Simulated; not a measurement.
**AlMgH₃ (singlet): one geometry, many settings at distance Mg2–H5 = 5.693 Å**

What do other methods and options give for AlMgH₃ (singlet) at this geometry, and how long do they take?

Computed with an electronic-structure code, Gaussian basis. Level: the settings change from run to run.

28 further runs of the same task are left out: 1 for a known fault of the program, 17 that didn't finish, 10 set aside as unsound or not needed. Runs told in other sessions of the task aren't counted.

**1. The system**

The geometry derives from a PBE0/def2-TZVP stationary point (not a proven minimum). One bond is set to the value named and the two fragments are kept rigid.

5 atoms, charge 0, spin multiplicity 1.

Atoms are counted from 1 here; the program's logs count them from 0.

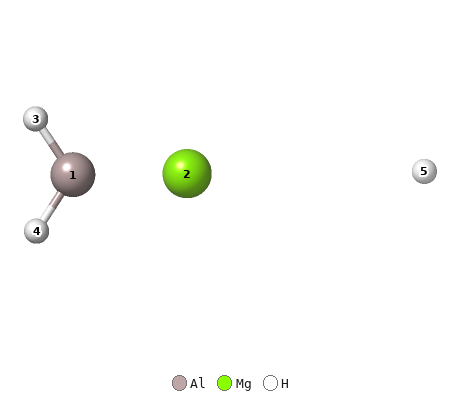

The structure; aluminium light grey, magnesium green, hydrogen white; atoms are numbered from 1 in the order of the file.

As a file:

```xyz
5
AlH3Mg
Al    0.00000    0.00000    1.35040
Mg    0.00000    0.00000   -1.39057
H     0.00000    1.33691    2.23318
H     0.00000   -1.33691    2.23318
H     0.00000    0.00000   -7.08357
```

**2. CCSDT(Q)/B on RHF/6-31G***

The input, in.yaml:

```yaml
crystal:
  periodic: [false, false, false]
  atoms:
    - {symbol: Al, position_ang: [0.000000, 0.000000, 1.350395]}
    - {symbol: Mg, position_ang: [0.000000, 0.000000, -1.390567]}
    - {symbol: H, position_ang: [0.000000, 1.336907, 2.233184]}
    - {symbol: H, position_ang: [0.000000, -1.336907, 2.233184]}
    - {symbol: H, position_ang: [0.000000, 0.000000, -7.083567]}
basis:
  gaussian: {orbitals: "6-31G*", fitting: {mean_field: def2-universal-jkfit}}
magnetization: {spin_polarized: false}
correlation: {method: ccsdt_q_b, electrons: outside_noble_gas}
```

Started as:

```
$ dft run in.yaml --threads 1 --pin off --events-out ev --progress --plain --max-ram 2393MiB
```

Standard output:

```text
Functional definition: HF
  name "HF"
  cite "Fock, Z. Phys. 61, 126 (1930) doi:10.1007/BF01340294"
  parent pbe
  exchange = exact_x
  correlation = 0
294 factors; integrals over basis functions are off by at most 2.7e-1 eV
mean field evaluation 1: about -12051.1872 eV, gradient 1.4e1 eV
mean field evaluation 2: about -12044.8507 eV, gradient 1.4e1 eV
mean field evaluation 4: about -12052.4743 eV, gradient 8.7e0 eV
mean field evaluation 8: about -12054.2396 eV, gradient 1.5e0 eV
mean field evaluation 16: about -12052.4744 eV, gradient 8.7e0 eV
mean field evaluation 32: about -12044.1797 eV, gradient 1.2e1 eV
mean field evaluation 64: about -12052.5012 eV, gradient 8.3e0 eV
mean field evaluation 96: about -12045.0031 eV, gradient 4.5e-3 eV
mean field evaluation 128: about -12037.7408 eV, gradient 1.6e1 eV
mean field -12054.26013604 eV, -442.9858893285 hartree, gradient 6.8e-7 eV, S^2 0.000000; 7 other end points of the search recorded, 0 dependent functions left out; unrestricted orbitals would lower it
determinant -12054.26013604 eV, -442.9858893285 hartree, with singles and doubles -12059.26597374 eV, -443.1698504708 hartree
determinant -12053.72712766 eV, -442.9663016317 hartree, with singles and doubles -12058.93131645 eV, -443.1575520425 hartree
determinant -12052.94110276 eV, -442.9374157496 hartree, with no singles and doubles
determinant -12047.81709871 eV, -442.7491120737 hartree, with no singles and doubles
determinant -12046.07722979 eV, -442.6851730704 hartree, with no singles and doubles
determinant -12054.26013604 eV, -442.9858893285 hartree, with singles and doubles -12060.11935801 eV, -443.2012117645 hartree
determinant -12053.72712766 eV, -442.9663016317 hartree, with singles and doubles -12060.10514368 eV, -443.2006893973 hartree
mean field evaluation 160: about -12054.2601 eV, gradient 4.1e-2 eV
mean field evaluation 192: about -12054.2396 eV, gradient 1.1e0 eV
mean field evaluation 224: about -12056.8553 eV, gradient 1.0e0 eV
mean field evaluation 256: about -12057.8639 eV, gradient 1.2e0 eV
unrestricted determinant -12057.90499627 eV, -443.1198354715 hartree, S^2 1.0159
10 core orbitals not correlated: weight in the atoms' cores, before any rotation towards them, 1.000 or more for the frozen orbitals, at most 0.000 for the correlated occupied ones
reference -12054.26013604 eV, -442.9858893285 hartree; 4, 4 occupied and 30, 30 virtual orbitals, 294 factors
second order -3.92017456 eV of doubles, -0.00000000 eV of singles
cycle   1  -3.25885339 eV  change    -1.1e0 eV  update   1.8e-1
cycle   2  -3.95608782 eV  change   -7.0e-1 eV  update   1.6e-1
cycle   3  -4.46159070 eV  change   -5.1e-1 eV  update   1.5e-1
cycle   4  -4.85161435 eV  change   -3.9e-1 eV  update   1.3e-1
cycle   5  -5.15873307 eV  change   -3.1e-1 eV  update   1.1e-1
cycle   6  -5.40020765 eV  change   -2.4e-1 eV  update   9.5e-2
cycle   7  -5.58803054 eV  change   -1.9e-1 eV  update   7.6e-2
cycle   8  -5.73225127 eV  change   -1.4e-1 eV  update   6.1e-2
cycle   9  -6.20330290 eV  change   -4.7e-1 eV  update   4.7e-2
cycle  10  -6.05293217 eV  change    1.5e-1 eV  update   1.1e-2
cycle  11  -6.06850499 eV  change   -1.6e-2 eV  update   2.0e-2
cycle  12  -6.11506177 eV  change   -4.7e-2 eV  update   1.7e-2
cycle  13  -6.18962184 eV  change   -7.5e-2 eV  update   1.0e-2
cycle  14  -6.17408418 eV  change    1.6e-2 eV  update   3.5e-3
cycle  15  -6.16986662 eV  change    4.2e-3 eV  update   6.9e-4
cycle  16  -6.17361712 eV  change   -3.8e-3 eV  update   6.3e-4
cycle  17  -6.17288657 eV  change    7.3e-4 eV  update   1.9e-4
cycle  18  -6.17336159 eV  change   -4.8e-4 eV  update   1.2e-4
cycle  19  -6.17341060 eV  change   -4.9e-5 eV  update   4.5e-5
cycle  20  -6.17337819 eV  change    3.2e-5 eV  update   2.6e-5
cycle  21  -6.17339649 eV  change   -1.8e-5 eV  update   1.3e-5
cycle  22  -6.17338371 eV  change    1.3e-5 eV  update   7.7e-6
cycle  23  -6.17338367 eV  change    3.9e-8 eV  update   4.0e-6
cycle  24  -6.17338333 eV  change    3.4e-7 eV  update   1.9e-6
cycle  25  -6.17338455 eV  change   -1.2e-6 eV  update   7.9e-7
cycle  26  -6.17338454 eV  change    5.9e-9 eV  update   3.6e-7
cycle  27  -6.17338456 eV  change   -1.8e-8 eV  update   1.7e-7
cycle  28  -6.17338443 eV  change    1.3e-7 eV  update   1.0e-7
cycle  29  -6.17338422 eV  change    2.1e-7 eV  update   7.1e-8
perturbative correction -0.01535030 eV, -0.0005641131 hartree
WARN: these amplitudes may be one of several solutions (largest doubles amplitude 1.09, level shift 6.67 eV)
Total energy: -12060.44887056 eV, -443.2133211271 hartree
```

Run time: 4.8 s. Hardware: 1 thread of INTEL XEON PLATINUM 8581C at 2.30GHz, shared host.

From the report: correlation -6.1887 eV; T1 0.147; largest double amplitude 1.09. The report flags that the cluster equations may have other roots.

**3. BCCD/6-31G**

in.yaml: that of step 2 with these lines changed.

```diff
@@ -9,4 +9,7 @@
 basis:
-  gaussian: {orbitals: "6-31G*", fitting: {mean_field: def2-universal-jkfit}}
-magnetization: {spin_polarized: false}
-correlation: {method: ccsdt_q_b, electrons: outside_noble_gas}
+  gaussian: {orbitals: 6-31G}
+magnetization: {spin_polarized: true, initial_magnetization: 0}
+hamiltonian: {xc: {name: PBE0}}
+correlation: {method: bccd, electrons: outside_noble_gas, diis_vectors: 12}
+scf: {lower_state_search: light}
+output: {forces: true}
```

Launched as before.

Standard output:

```text
Functional definition: PBE0
  name "PBE0"
  cite "Adamo & Barone, J. Chem. Phys. 110, 6158 (1999) doi:10.1063/1.478522"
  cite "Perdew, Burke & Ernzerhof, Phys. Rev. Lett. 77, 3865 (1996) doi:10.1103/PhysRevLett.77.3865"
  parent pbe
  parameter a = 0.25
  parameter kappa = 0.804
  parameter beta = 0.06672455060314922
  exchange = (1 - a)*pbe_x(kappa = kappa, mu = beta*pi^2/3) + a*exact_x
  correlation = pbe_c(beta = beta)
366 factors; integrals over basis functions are off by at most 2.9e-4 eV
mean field evaluation 1: about -12072.2552 eV, gradient 1.2e1 eV
mean field evaluation 2: about -12072.2542 eV, gradient 1.3e1 eV
mean field evaluation 4: about -12073.1364 eV, gradient 8.4e0 eV
mean field evaluation 8: about -12073.1443 eV, gradient 9.0e0 eV
mean field evaluation 16: about -12077.7013 eV, gradient 2.5e0 eV
mean field evaluation 32: about -12078.6443 eV, gradient 2.2e-1 eV
mean field evaluation 64: about -12063.9908 eV, gradient 7.0e0 eV
mean field evaluation 96: about -12078.6357 eV, gradient 3.6e-1 eV
mean field -12078.64569170 eV, -443.8820419698 hartree, gradient 2.8e-6 eV, S^2 1.004410; 5 other end points of the search recorded, 0 dependent functions left out
10 core orbitals not correlated: weight in the atoms' cores, before any rotation towards them, 1.000 or more for the frozen orbitals, at most 0.000 for the correlated occupied ones
reference -12057.09737542 eV, -443.0901559526 hartree; 4, 4 occupied and 18, 18 virtual orbitals, 366 factors
second order -1.33829269 eV of doubles, -0.09225993 eV of singles
cycle   1  -1.77687152 eV  change   -3.5e-1 eV  update   6.1e-2
cycle   2  -1.95268895 eV  change   -1.8e-1 eV  update   2.7e-2
cycle   3  -1.96924126 eV  change   -1.7e-2 eV  update   1.0e-2
cycle   4  -1.97372521 eV  change   -4.5e-3 eV  update   5.0e-3
cycle   5  -1.97597439 eV  change   -2.2e-3 eV  update   2.7e-3
cycle   6  -1.97606494 eV  change   -9.1e-5 eV  update   9.3e-4
cycle   7  -1.97645417 eV  change   -3.9e-4 eV  update   3.4e-4
cycle   8  -1.97655153 eV  change   -9.7e-5 eV  update   1.3e-4
cycle   9  -1.97651681 eV  change    3.5e-5 eV  update   8.0e-5
cycle  10  -1.97651501 eV  change    1.8e-6 eV  update   7.0e-5
cycle  11  -1.97652491 eV  change   -9.9e-6 eV  update   6.7e-5
cycle  12  -1.97651372 eV  change    1.1e-5 eV  update   6.3e-5
cycle  13  -1.97650967 eV  change    4.0e-6 eV  update   5.0e-5
cycle  14  -1.97652621 eV  change   -1.7e-5 eV  update   2.9e-5
cycle  15  -1.97653019 eV  change   -4.0e-6 eV  update   1.7e-5
cycle  16  -1.97653014 eV  change    5.5e-8 eV  update   1.2e-5
cycle  17  -1.97652274 eV  change    7.4e-6 eV  update   7.6e-6
cycle  18  -1.97652436 eV  change   -1.6e-6 eV  update   3.6e-6
cycle  19  -1.97652618 eV  change   -1.8e-6 eV  update   1.4e-6
cycle  20  -1.97652620 eV  change   -2.1e-8 eV  update   7.2e-7
cycle  21  -1.97652588 eV  change    3.2e-7 eV  update   4.3e-7
cycle  22  -1.97652570 eV  change    1.9e-7 eV  update   2.5e-7
the calculation of the forces begins
Total energy: -12059.07390112 eV, -443.1627919322 hartree
Atom 0 at     0.000000     0.000000     1.350395 Å, force     0.000000     0.000000     0.030348 eV/Å
Atom 1 at     0.000000     0.000000    -1.390567 Å, force    -0.000000    -0.000000    -0.595286 eV/Å
Atom 2 at     0.000000     1.336907     2.233184 Å, force    -0.000000     0.449132     0.280455 eV/Å
Atom 3 at     0.000000    -1.336907     2.233184 Å, force    -0.000000    -0.449132     0.280455 eV/Å
Atom 4 at     0.000000     0.000000    -7.083567 Å, force    -0.000000     0.000000     0.004028 eV/Å
Dipole moment:     0.000000     0.000000    -0.234285 e Å
```

Run time: 4 s. Hardware: 1 thread of INTEL XEON PLATINUM 8581C at 2.30GHz, shared host.

From the report: ⟨S²⟩ of the determinant 1.004 (pure singlet: 0.00); correlation -1.9765 eV; largest double amplitude 0.06. The determinant of BCCD (⟨S²⟩ 1.00) is far from a pure spin state, so its energy mixes those of several spin states; that is harmless only where they are near-degenerate.

**4. CASSCF(6,7)/6-31G**

in.yaml: that of step 3 with these lines changed.

```diff
@@ -10,6 +10,2 @@
   gaussian: {orbitals: 6-31G}
-magnetization: {spin_polarized: true, initial_magnetization: 0}
-hamiltonian: {xc: {name: PBE0}}
-correlation: {method: bccd, electrons: outside_noble_gas, diis_vectors: 12}
-scf: {lower_state_search: light}
-output: {forces: true}
+correlation: {active_space: {window: {electrons: 6, orbitals: 7}}}
```

The command is unchanged.

Standard output:

```text
Functional definition: HF
  name "HF"
  cite "Fock, Z. Phys. 61, 126 (1930) doi:10.1007/BF01340294"
  parent pbe
  exchange = exact_x
  correlation = 0
366 factors; integrals over basis functions are off by at most 2.9e-4 eV
mean field evaluation 1: about -12050.6086 eV, gradient 1.4e1 eV
mean field evaluation 2: about -12050.6128 eV, gradient 1.4e1 eV
mean field evaluation 4: about -12051.4062 eV, gradient 1.1e1 eV
mean field evaluation 8: about -12053.5721 eV, gradient 2.8e0 eV
mean field evaluation 16: about -12053.6352 eV, gradient 5.6e-6 eV
mean field evaluation 32: about -12045.3491 eV, gradient 3.1e-1 eV
mean field evaluation 64: about -12046.2827 eV, gradient 6.0e0 eV
mean field evaluation 96: about -12047.1332 eV, gradient 1.9e-1 eV
mean field -12053.63524271 eV, -442.9629249223 hartree, gradient 5.6e-6 eV, S^2 0.000000; 7 other end points of the search recorded, 0 dependent functions left out
reference -12053.63524271 eV, -442.9629249223 hartree; 14, 14 occupied and 18, 18 virtual orbitals, 366 factors
state -12058.03352897 eV, -443.1245589610 hartree
2 active orbitals were swapped for others, from the solution at -12057.75810169 eV, -443.1144371951 hartree to that at -12058.03352897 eV, -443.1245589610 hartree; typed "places" are swapped only where nearly empty or full, and so, without "given_window_search", are "orbital_numbers", "shells" and a window whose orbitals a file names under [Active]
Total energy: -12058.03352897 eV, -443.1245589610 hartree
```

Run time: 11 s. Hardware: 1 thread of INTEL XEON PLATINUM 8581C at 2.30GHz, shared host.

From the report: 1,225 determinants; active occupations 1.98, 1.95, 1.05, 0.94, 0.03, 0.03, 0.02.

(Part 1 of 2 ends here.)

Hardware for the timed runs behind this: one thread of Intel Xeon Platinum 8581C. The machines were shared, and the program was a development build.
